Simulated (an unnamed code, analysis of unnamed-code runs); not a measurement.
## Al2ZnS4 (Fd-3m):S_Al, thermodynamic levels from a 56-atom cell

Wanted: the transition levels of a antisite in Al2ZnS4 (Fd-3m), from a cell of 56 host atoms with 1 Al taken out and 1 S put in.

Program: the unnamed code. Level of theory: place-levels on PBEsol runs: charge-transition levels and formation energies with image-charge correction and potential alignment at the atomic sites; PAW set soft_1. Results are calculated unless marked as measured.

In doubt: warnings of the run leave room for a lower electronic state (in some of the runs), so energies may not be the lowest and differences between runs may mislead.

## (1) Set-up

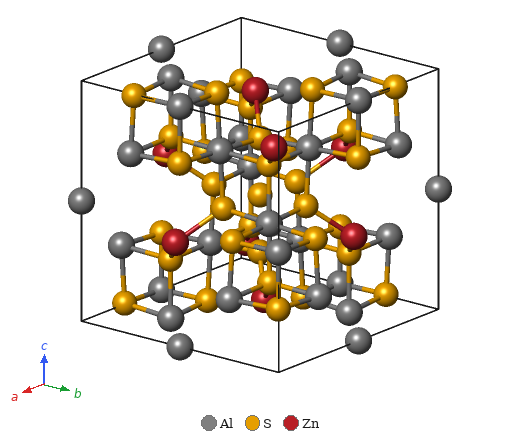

The starting structure, seen from a free direction (aluminium grey, sulfur orange, zinc red). Bonds to atoms that aren't drawn are left out. Some periodic images of atoms are drawn too.

The cell holds 56 atoms: 15 Al, 33 S and 8 Zn. Cell: a = 9.974 Å, b = 9.974 Å, c = 9.974 Å, α = 90.0°, β = 90.0°, γ = 90.0°. It derives from Al2ZnS4 (space group Fd-3m). Nearest the centre at fractional (0.625, 0.625, 0.625): S12 at 0.00 Å, S56 at 2.41 Å, S51 at 2.41 Å, S26 at 2.41 Å, S48 at 2.41 Å, S44 at 2.41 Å, S40 at 2.41 Å, Al16 at 3.53 Å.

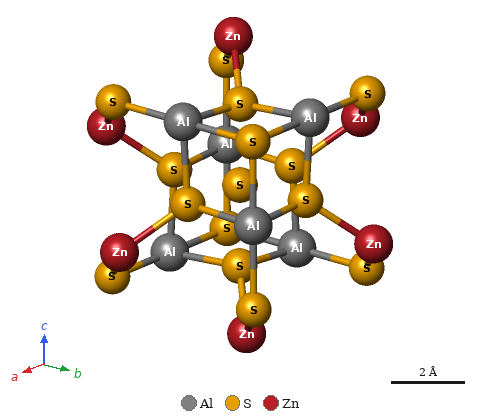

The atoms within 5 Å of the centre.

Known beforehand: the electronic dielectric constant, 6.54, and the static one, 11.03, from a response run on this crystal (DFPT, PBEsol) at that run's own cell.

The cell's shortest repeat is 10.0 Å.

## (2) The runs of each charge state

Levels follow from differences of total energies between charge states, each relaxed by itself.

Random displacements of about 0.05 Å break the site symmetry at the start, so that the relaxation can reach a distorted minimum if there is one. Forces are taken at the zone centre alone. The cell holds 2 electrons more than the neutral one, with a uniform background that keeps it neutral on the whole. The electron count is odd, so at least one spin is unpaired; this run locks the moment at 1 μB.

The sampling was tested on the host first: at the k-points planned (1x1x1 Gamma-centred) its energy lies 0.037 eV an atom from the dense-mesh value, so the final energies take a denser sampling.

One state's input; the others differ in charge, spin, start and seed, and in occupations where the table says so.

qm2_M1.relax_smeared/input.yaml

```yaml
crystal:
  lattice:
    - [9.97351626, 0.0, 0.0]
    - [0.0, 9.97351626, 0.0]
    - [0.0, 0.0, 9.97351626]
  atoms:
    - { symbol: Al, position: [0.375, 0.375, 0.625] }
    - { symbol: Al, position: [0.375, 0.875, 0.125] }
[... 1 atom line left out ...]
    - { symbol: Al, position: [0.875, 0.875, 0.625] }
[... 1 atom line left out ...]
    - { symbol: Al, position: [0.375, 0.625, 0.375] }
[... 1 atom line left out ...]
    - { symbol: Al, position: [0.875, 0.625, 0.875] }
[... 3 atom lines left out ...]
    - { symbol: S, position: [0.625, 0.625, 0.625] }
[... 2 atom lines left out ...]
    - { symbol: Al, position: [0.625, 0.375, 0.375] }
    - { symbol: Al, position: [0.625, 0.875, 0.875] }
[... 1 atom line left out ...]
    - { symbol: Zn, position: [0.25, 0.75, 0.75] }
    - { symbol: Zn, position: [0.75, 0.25, 0.75] }
    - { symbol: Zn, position: [0.75, 0.75, 0.25] }
[... 1 atom line left out ...]
    - { symbol: Zn, position: [0.0, 0.5, 0.5] }
    - { symbol: Zn, position: [0.5, 0.0, 0.5] }
    - { symbol: Zn, position: [0.5, 0.5, 0.0] }
[... 1 atom line left out ...]
    - { symbol: S, position: [0.38407402, 0.61592598, 0.61592598] }
[... 6 atom lines left out ...]
    - { symbol: S, position: [0.38407402, 0.38407402, 0.38407402] }
[... 6 atom lines left out ...]
    - { symbol: S, position: [0.86592598, 0.63407402, 0.63407402] }
[... 3 atom lines left out ...]
    - { symbol: S, position: [0.63407402, 0.86592598, 0.63407402] }
[... 3 atom lines left out ...]
    - { symbol: S, position: [0.63407402, 0.63407402, 0.86592598] }
[... 2 atom lines left out ...]
    - { symbol: S, position: [0.61592598, 0.38407402, 0.61592598] }
[... 4 atom lines left out ...]
    - { symbol: S, position: [0.61592598, 0.61592598, 0.38407402] }
  host:
    repeats: [1, 1, 1]
    atoms:
      - { symbol: Al, position: [0.375, 0.375, 0.625] }
      - { symbol: Al, position: [0.375, 0.875, 0.125] }
      # ... 54 more atoms of the perfect host
total_charge: -2
basis:
  ecutwfc: 420
  xc_grid: 2
hamiltonian:
  xc: pbesol
  pseudopotentials: { kind: paw, paw: { folder: soft_1 }, xc_functional: pbe }
kpoints:
  mp_grid: { grid: [1, 1, 1] }
magnetization:
  spin_polarized: true
  initial_magnetization: 1
  spin_locking: { lock_magnetization: hard }
scf:
  occupations: { method: fermi_dirac, width: 0.01 }
  max_iter: 100
output:
  forces: true
  charged_corrections:
    epsilon: 6.54
    static_epsilon: 11.03
    defect_position: [0.625, 0.625, 0.625]
relax:
  f_tol: 0.01
  max_steps: 80
  random_displacement: { amplitude: 0.05, seed: 1797 }
checkpoint:
  write: "../qm2_M1.relax_smeared.run"
  compress: false
  write_wavefunctions: true
  write_every: 100000
```

Started as:

```sh
$ dft run input.yaml --threads 4 --pin off --max-ram 7536MiB --backend cpu --events-out ev --progress --plain --runs-dir out
```

Defect states can disperse in a cell of this size, so the energy is taken again at a 2×2×2 shifted mesh, on the relaxed structure.

The run of this state that the levels use, under PBEsol:

qm2_M1.point/input.yaml

```yaml
crystal:
  checkpoint: "../qm2_M1.relax_smeared.run"
  host: checkpoint
total_charge: -2
basis:
  ecutwfc: 420
  xc_grid: 2
hamiltonian:
  xc: pbesol
  pseudopotentials: { kind: paw, paw: { folder: soft_1 }, xc_functional: pbe }
kpoints:
  mp_grid: { grid: [2, 2, 2], shift: [0.5, 0.5, 0.5] }
magnetization:
  spin_polarized: true
  initial_magnetization: 1
  spin_locking: { lock_magnetization: hard }
scf:
  occupations: { method: fermi_dirac, width: 0.01 }
  max_iter: 100
output:
  forces: true
  eigenvalues: true
  charged_corrections:
    epsilon: 6.54
    static_epsilon: 11.03
    defect_position: [0.625, 0.625, 0.625]
  eigenstates: { localisation: true }
  populations: true
  efg: {}
checkpoint:
  read: "../qm2_M1.relax_smeared.run"
  write: "../qm2_M1.point.run"
  compress: false
  write_wavefunctions: false
  write_every: 100000
```

Relaxations under PBEsol at the zone centre alone; times on 4 threads of Arm Neoverse V2, shared host:

```
charge  moment (μB)  occupations    outcome  steps  largest displacement against the far atoms (Å)     time
    −2            1  fermi-dirac  converged     22                                            1.50  3.5 min
    −1            0  fermi-dirac  converged     12                                            0.64     53 s
    −1            2  fermi-dirac  converged     12                                            0.52  1.8 min
```

Single points under PBEsol at a 2×2×2 shifted mesh; times on 4 threads of Arm Neoverse V2, shared host:

```
charge  moment (μB)  occupations    outcome     time
    −2            1  fermi-dirac  converged  2.3 min
    −1            0  fermi-dirac  converged     69 s
    −1            2  fermi-dirac  converged  2.4 min
```

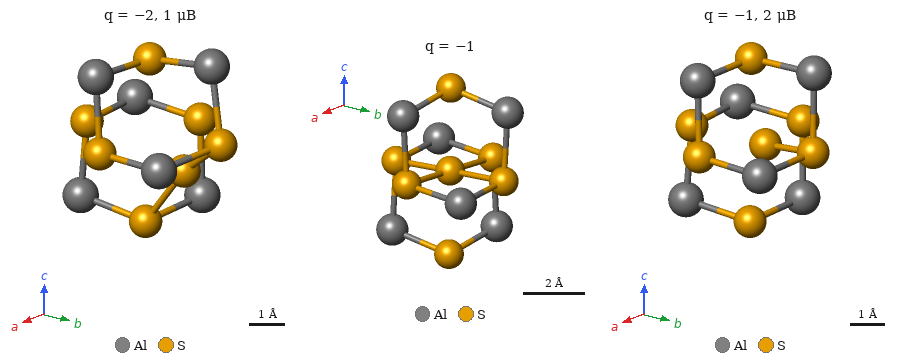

The structures near the centre after relaxation with PBEsol, by charge.

Distances (Å) from S12 to the nearest atoms after relaxation with PBEsol:

```
charge  moment (μB)      1.      2.      3.       4.      5.       6.
    −2            1  S 2.18  S 2.35  S 2.75  Zn 2.78  S 3.06  Al 3.11
    −1            0  S 2.33  S 2.34  S 2.36   S 2.37  S 3.03   S 3.03
    −1            2  S 2.06  S 2.69  S 2.69   S 2.74  S 2.75   S 2.84
```

## (3) place-levels, PBEsol

A charged cell interacts with its images and the background, and its potential has another zero than the host's. place-levels removes the first by a point-charge model, screened by the static dielectric constant since the ions have relaxed around the charge, and the second by comparing potentials at atoms far from the defect.

The host is a run of the defect-free crystal in the same cutoffs, grids and k-points, so that basis and sampling errors cancel in part in the differences. Its band edges come from a run of the primitive cell that searches the zone for them. Chemical potentials are energies per atom of Al (fcc) and S (S12 rings, Pnnm, not the stable S8 form), run with the same functional and cutoff.

levels.point.yaml

```yaml
host:
  run: host.point.run
  levels_from: { run: edges.point.run }
states: [qm2_M1.point.run, qm1.point.run, qm1_M2.point.run]
geometry_from:
  qm2_M1.point.run: qm2_M1.relax_smeared.run
  qm1.point.run: qm1.relax_smeared.run
  qm1_M2.point.run: qm1_M2.relax_smeared.run
  host.point.run: host.relax.run
chemical_potentials:
  Al:
    energy: -524.554572
    dataset: <sha256 of the dataset>
  S:
    energy: -884.879195
    dataset: "<sha256 of the dataset>"
epsilon: 6.54
static_epsilon: 11.03
vertical:
  - { from: qm2_M1.point.run, to: qm2_M1.point_neutral.run }
  - { from: qm1.point.run, to: qm1.point_neutral.run }
  - { from: qm1_M2.point.run, to: qm1_M2.point_neutral.run }
```

Started as:

```sh
$ dft place-levels levels.point.yaml -- --threads 4 --pin off --max-ram 7536MiB
```

Numbers of over 12 decimals in the logs are rounded to 6 here.

What it wrote:

```text
[... repeated set-up lines and file paths are left out, and long positions are rounded to six places ...]
(-1/-2) 2.381 eV above the valence edge, in the conduction band
formation energy of charge -1: +6.843 eV with the Fermi level at the valence edge
formation energy of charge -2: +9.225 eV with the Fermi level at the valence edge
vertical -2 to 0: no energy, since no alignment is typed
  the change from vertical[0].from (qm2_M1.point.run) to vertical[0].to (qm2_M1.point_neutral.run): by its potential at epsilon 6.54 it stands at 0.609 0.691 0.582, with an rms radius of about 3.4 Å (2.2 1.9 1.8 Å across the planes of the cell's vectors); [...]
vertical -1 to 0: no energy, since no alignment is typed
  the change from vertical[1].from (qm1.point.run) to vertical[1].to (qm1.point_neutral.run): by its potential at epsilon 6.54 it stands at 0.624 0.624 0.629, with an rms radius of about 4.3 Å (1.0 1.0 4.1 Å across the planes of the cell's vectors); [...]
vertical -1 to 0: no energy, since no alignment is typed
  the change from vertical[2].from (qm1_M2.point.run) to vertical[2].to (qm1_M2.point_neutral.run): by its spins about the atoms it stands at 0.611 0.658 0.611, with an rms radius of about 2.6 Å (1.7 1.2 1.6 Å across the planes of the cell's vectors); [...]
  edges by pbesol of host.levels_from (edges.point.run), its mesh sampled to repeats of 35.26 Å (the valence edge +0.101 eV and the conduction edge -0.305 eV from those of the host's own run), gap 2.373 eV; the host is sampled to repeats of 28.21 Å
  the defect's cells are sampled to repeats of 28.21 Å, like sampling
  charge -1: -63363.7975 eV with its correction of +0.133 eV, at epsilon 11.03, aligned at sites: +0.0523 eV, mean over 29 atomic sites at or beyond 4.99 Å from the defect at [0.6250, 0.6250, 0.6250], with -0.000000 for the charge's moments and without [...]
  charge -2: -63355.1989 eV with its correction of +0.657 eV, at epsilon 11.03, aligned at sites: +0.0430 eV, mean over 29 atomic sites at or beyond 4.99 Å from the defect at [0.6250, 0.6250, 0.6250], with +0.000000 for the charge's moments and without [...]
  charge -1: states[2] (qm1_M2.point.run) stands 0.476 eV higher, with a moment of 2.00 μB against 0.00
  of states[1] (qm1.point.run): it parts from the run at its places by a charge that spreads by about 4.1 Å along one vector (1.7 Å or more is wide), by its potential at epsilon 6.54, taken for that of held ions (one typed too small widens it), where the cell [...]
  of states[0] (qm2_M1.point.run): it parts from the run at its places by a charge that spreads by about 2.2 Å along one vector (1.7 Å or more is wide), by its potential at epsilon 6.54, taken for that of held ions (one typed too small widens it), where the [...]
  of states[2] (qm1_M2.point.run): its displacements don't fall off away from the defect: farther atoms stand 0.02 Å off the host's places. [...]
  of vertical[0].from (qm2_M1.point.run): its displacements don't fall off away from the defect: farther atoms stand 0.041 Å off the host's places. [...]
  vertical[0].to (qm2_M1.point_neutral.run): levels filled in part (TS 0.004 eV): its energy is of no whole electron's
  of vertical[0].to (qm2_M1.point_neutral.run): its displacements don't fall off away from the defect: farther atoms stand 0.041 Å off the host's places. [...]
  of vertical[1].from (qm1.point.run): it parts from the run at its places by a charge that spreads by about 4.1 Å along one vector (1.7 Å or more is wide), by its potential at epsilon 6.54, taken for that of held ions (one typed too small widens it), where [...]
  of vertical[2].from (qm1_M2.point.run): its displacements don't fall off away from the defect: farther atoms stand 0.02 Å off the host's places. [...]
  vertical[2].to (qm1_M2.point_neutral.run): levels filled in part (TS 0.001 eV): its energy is of no whole electron's
  of vertical[2].to (qm1_M2.point_neutral.run): its displacements don't fall off away from the defect: farther atoms stand 0.02 Å off the host's places. [...]
```

Wall time 0.35 s (4 threads of Arm Neoverse V2, shared host).

Levels between the charges placed, in eV above the valence top:

```
        gap (eV)  (−1/−2)
PBEsol      2.37     2.38
```

Corrections by state:

```
charge  moment (μB)  image terms and alignment (eV)  band filling (eV)  ε used  over the lowest of its charge, as the program ranks them, band filling apart (eV)
    −1          0.0                           0.133                  -   11.03                                                                              0.000
    −2          1.0                           0.657                  -   11.03                                                                              0.000
    −1          2.0                           0.165                  -   11.03                                                                              0.476
```

The charged structures listed were also run neutral, and place-levels reads from each pair, by the potential or the spins, how wide the charge is by which they differ; that can be the carrier of either run.

```
charge  rms radius (Å)  spread where it is widest against the cell (Å)  wide from (Å)  reading
    −1             4.3                                            4.08           1.73     wide
    −2             3.4                                            2.20           1.73     wide
```

The neutral runs of these pairs need not share the spin of the lowest neutral state, and very wide values only mean spread over the cell.

From the program's caveats on the states, each cut to its opening words:

- charge −1: it parts from the run at its places by a charge that spreads by about 4.1 Å along one vector (1.7 Å or more is wide), by its potential at epsilon 6.54, taken [...]
- charge −2 (1 μB): it parts from the run at its places by a charge that spreads by about 2.2 Å along one vector (1.7 Å or more is wide), by its potential at epsilon 6.54, taken [...]
- charge −2 (1 μB): its displacements don't fall off away from the defect: farther atoms stand 0.041 Å off the host's places
- charge −1 (2 μB): its displacements don't fall off away from the defect: farther atoms stand 0.02 Å off the host's places

Chemical potentials of the elements' reference phases, run alike. Formation energy by charge state (elemental references; gap 2.37 eV):

```
charge  at valence top (eV)  at conduction bottom (eV)  correction included (eV)
    −1                 6.84                       4.47                      0.13
    −2                 9.22                       4.48                      0.66
```

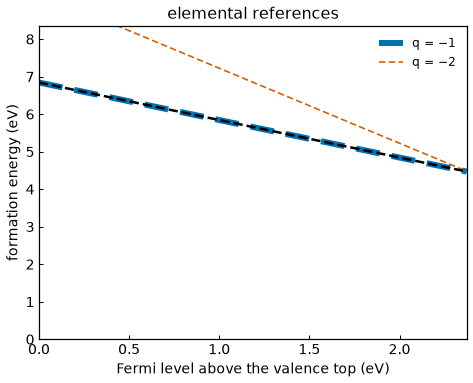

Formation energy against Fermi level; the thick line follows the lowest charge state.

## (4) Effect of the sampling

The relaxations' own energies give the levels at their sampling, for comparison.

levels.relax_mesh.yaml

```yaml
host:
  run: host.relax.run
  levels_from: { run: edges.relax.run }
states: [qm2_M1.relax_smeared.run, qm1.relax_smeared.run, qm1_M2.relax_smeared.run]
chemical_potentials:
  Al:
    energy: -524.554572
    dataset: <sha256 of the dataset>
  S:
    energy: -884.879195
    dataset: "<sha256 of the dataset>"
```

Started as:

```sh
$ dft place-levels levels.relax_mesh.yaml -- --threads 4 --pin off --max-ram 7536MiB
```

What it wrote:

```text
(-1/-2) 2.172 eV above the valence edge, 0.201 eV under the conduction edge
formation energy of charge -1: +6.638 eV with the Fermi level at the valence edge
formation energy of charge -2: +8.810 eV with the Fermi level at the valence edge
  edges by pbesol of host.levels_from (edges.relax.run), its mesh sampled to repeats of 35.26 Å (the valence edge -0.002 eV and the conduction edge -0.007 eV from those of the host's own run), gap 2.373 eV; the host is sampled to repeats of 9.97 Å
[... the lines on each state left out ...]
```

Run time: 0.11 s. Hardware: 4 threads.

Levels between neighbouring charges, in eV above the valence top:

```
                       gap (eV)  (−1/−2)
the zone centre alone      2.37     2.17
 a 2×2×2 shifted mesh      2.37     2.38
```

Going from the zone centre alone to a 2×2×2 shifted mesh moves the levels that carry no band-filling term by up to 0.21 eV and formation energies against the elements by up to 0.41 eV.

## (5) Another choice

In this try the input is made faulty on purpose, to show what that does.

Another version of the file is tried.

levels.try0.yaml is levels.point.yaml with these lines changed:

```diff
+defect_position:
+  qm2_M1.point.run: [0.875, 0.875, 0.875]
+  qm1.point.run: [0.125, 0.125, 0.125]
+  qm1_M2.point.run: [0.745, 0.745, 0.745]
```

Started as:

```sh
$ dft place-levels levels.try0.yaml -- --threads 4 --pin off --max-ram 7536MiB
```

What it wrote:

```text
Error: states: the alignment at the far atoms does not stand for every charged run (states[0] (qm2_M1.point.run): no potential alignment: what the cell's atoms and the host's sites leave over but for strayed atoms and the sites that these left (strays [...]
```

Wall time 0.35 s (4 threads of Arm Neoverse V2, shared host).

The change: the charge placed away from the defect.

No levels were formed: the file was rejected.

## (6) Outcome

- gap of the host: 2.37 eV (PBEsol)
- level (minus 1/minus 2): 2.38 eV above the valence top, past the conduction bottom
- lowest of the charges placed, just above the valence top (0.02 eV): −1
- lowest of the charges placed, just below the conduction bottom (0.02 eV): −1
- lowest formation energy at mid-gap of the charges run, elemental references: 5.66 eV

What this shows: Of the charges placed (−2 and −1), −1 is the lowest from 0.02 eV above the valence top to 0.02 eV below the conduction bottom, a gap of 2.37 eV. (−1/−2) lies 0.01 eV from a band edge, less than the doubt on such levels. Charges above −1 were not placed, so these runs say nothing of levels that involve them. States placed: −1 at 0 μB and 2 μB; −2 at 1 μB. Other spin states or structures, where not listed, weren't placed. At charge −2 the atom put in ends up to 1.5 Å from its starting place, so the name tells the start alone and the levels can join different sites. Going from the zone centre alone to a 2×2×2 shifted mesh moves the levels that carry no band-filling term by up to 0.21 eV and formation energies against the elements by up to 0.41 eV. What this leaves open: PBEsol makes the gap too small and tends to spread out bound carriers; force components of up to 0.22 eV/Å remain in a run at the final settings.

[Logs are printed without paths, hosts, clocks, repeated set-up lines and the standing remarks that a program may print on its own settings, such as how far it seeks lower states.]

[Hosts, paths, dates, database ids (printed as entryN), source tags and the programs' standing remarks are cut or masked in the printed files.]

[Where a table of states has a column of steps, it counts the stored structures, which are thinned; the runs took as many ionic steps or more.]

[A defect's name tells the site on which it was built; relaxed atoms can leave that site.]

[For some hosts the program warned that the k-mesh of the response run may be too coarse for force constants and the static dielectric constant; such warnings are not shown here.]
